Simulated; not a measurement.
# Fermi surface of AlV (space group Cmmm, No. 65)

Input

```yaml
crystal:
  lattice:
    - [1.76817185, -1.95611708, 0.0]
    - [1.76817185, 1.95611708, 0.0]
    - [0.0, 0.0, 4.05440707]
  atoms:
    - { symbol: Al, position: [0.0, 0.0, 0.0] }
    - { symbol: V, position: [0.5, 0.5, 0.5] }
basis:
  ecutwfc: 420
kpoints:
  mp_grid: { grid: [16, 16, 10] }
hamiltonian:
  xc: lda
scf:
  occupations: { method: gaussian, width: 0.05 }
output:
  forces: true
  eigenvalues: true
  eigenstates:
    nscf_kmesh: { grid: [22, 22, 14] }
    top_band: c6
    de_dk: true
    localisation: true
  stress: true
checkpoint:
  write: ck
  compress: false
  write_wavefunctions: false
  write_every: 100000
```

Run with:

```sh
dft run input.yaml --threads 1 --pin off --max-ram 3072MiB --backend cpu --events-out ev --progress --plain --runs-dir out
```

Method: DFT LDA, scalar-relativistic, plane waves, PAW; levels and slopes on a dense k mesh at the converged density. No spin polarisation. The levels come from a k mesh of 22×22×14 points. Unrelaxed database geometry (residual pressure −6 GPa). The cell comes from a database of computed structures, not from a measurement.

Part 1: The sheets

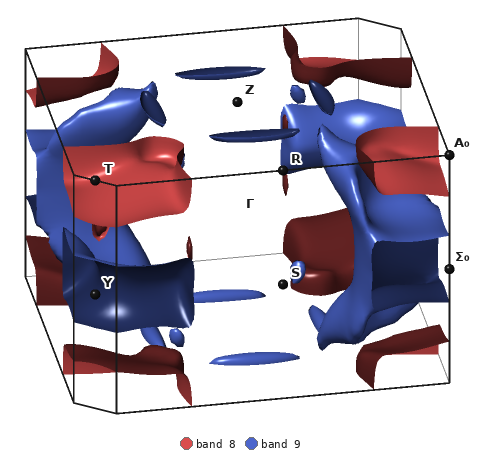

The figure shows the computed Fermi surface of this crystal. Each colour is one band. The brighter face of a sheet looks towards empty states.

**What does each sheet look like, and where are the electron and hole pockets?**

Two bands cross the Fermi level; this is a three-dimensional metal.

Band 8: one hole pocket centred at T (6.8 % of the zone) and specks under 0.04 % of the zone, which the mesh doesn't resolve and which may come from the interpolation.
Band 9: one electron pocket centred at Y (6.6 % of the zone), four electron pockets on the R–Z line, no more than about three mesh steps wide (each 0.05 % of the zone) and specks under 0.04 % of the zone, which the mesh doesn't resolve and which may come from the interpolation.
A pocket cut by a face of the zone is counted once with the part on the opposite face.
The shape of the surface of band 9 changes its kind within 0.04 eV of this level, so small parts may appear, vanish, join or separate.

**What does the calculation give for N(E_F) and the Drude plasma frequency?**

The density of states at the Fermi level is 1.2 states/eV per primitive cell. The intraband plasma frequencies along the cartesian axes x, y and z of the cell as given are 3.5, 4.0 and 5.0 eV.

Part 2: Quantum oscillations

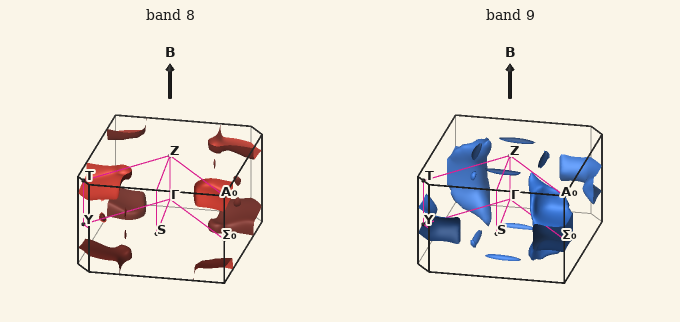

Bands of this crystal with a closed pocket at the Fermi level (other bands may have more); the arrow B points along [001]. Each panel holds one band. The brighter face of a sheet looks towards empty states. Conventional cell: a = 3.54 Å, b = 3.91 Å, c = 4.05 Å, α = 90.00°, β = 90.00°, γ = 90.00°.

**Estimate the largest cross-section normal to [001], and the quantum-oscillation frequency for a field along [001], of the pocket of band 8 at T and the pocket of band 9 at Y.**

The hole pocket of band 8 at T: about 1.5 Å⁻², so F = ħA/2πe ≈ 16 kT; it holds 0.14 holes per cell. The electron pocket of band 9 at Y: about 1.0 Å⁻², so F = ħA/2πe ≈ 10 kT; it holds 0.13 electrons per cell.

Part 3: Weight on the atoms

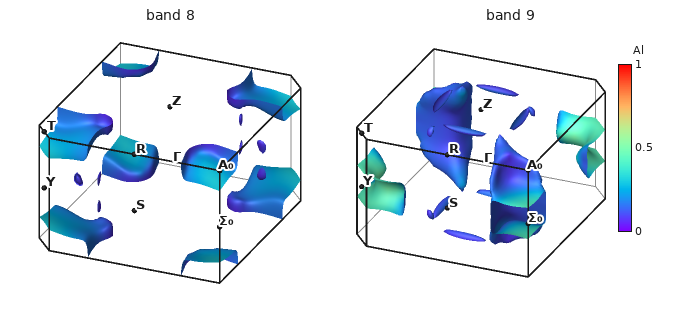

Fermi surface of this crystal, coloured by the weight of the states on Al (Voronoi cells).

**On which elements do the states at the Fermi level lie?**

Band 8: V (83 %) and Al (17 %). Band 9: V (84 %) and Al (16 %).

Part 4: Cuts and bands

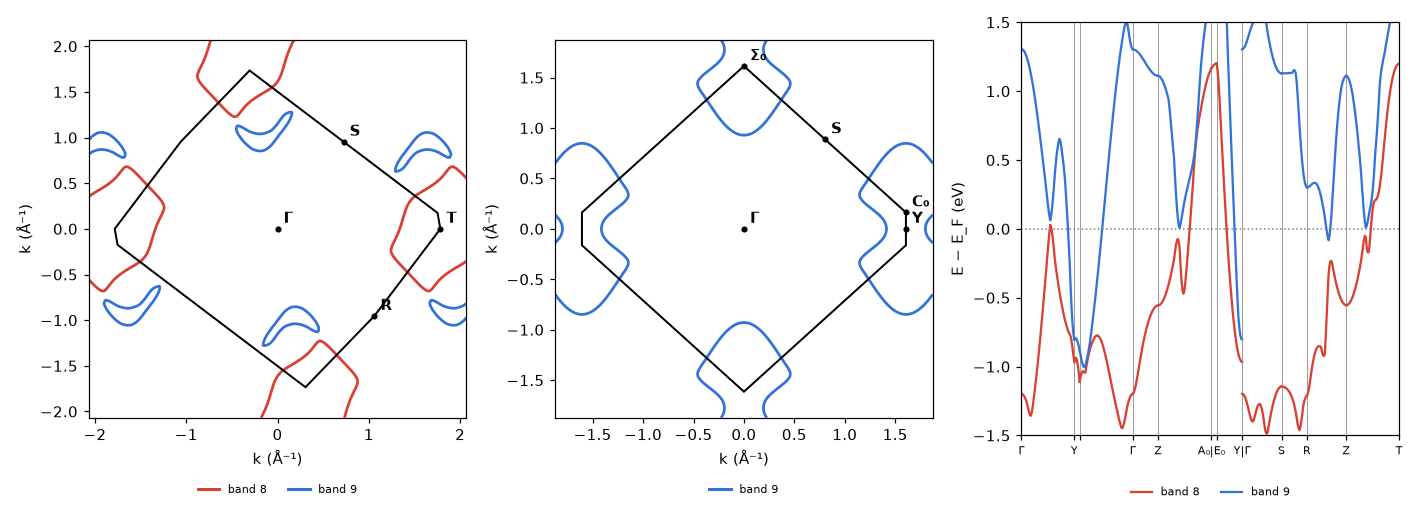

This crystal: cuts through the Fermi surface in the plane through Γ, T and S and the plane through Γ, Y and S, and the bands that cross the Fermi level.

**For each band, read its level at the labelled points (eV from the Fermi level).**

```csv
band,Γ,Y,T,Z,S,R
band 8,−1.20,−0.97,+1.20,−0.56,−1.15,−1.21
band 9,+1.30,−0.80,above,+1.11,+1.13,+0.30
```

Negative values are filled states; "above" and "below" lie outside the plotted window.

A magnetic state wasn't tried and may lie lower. The mesh is coarse (steps of 0.11 Å⁻¹). Necks and pockets thinner than about two mesh steps aren't resolved, so separate pockets may in truth be joined.

Time for the whole run: 28 s on 1 thread of Intel(R) Xeon(R) Platinum 8175M CPU @ 2.50GHz (Skylake/Cascade Lake), with other jobs on the host, peak memory 0.54 GiB.
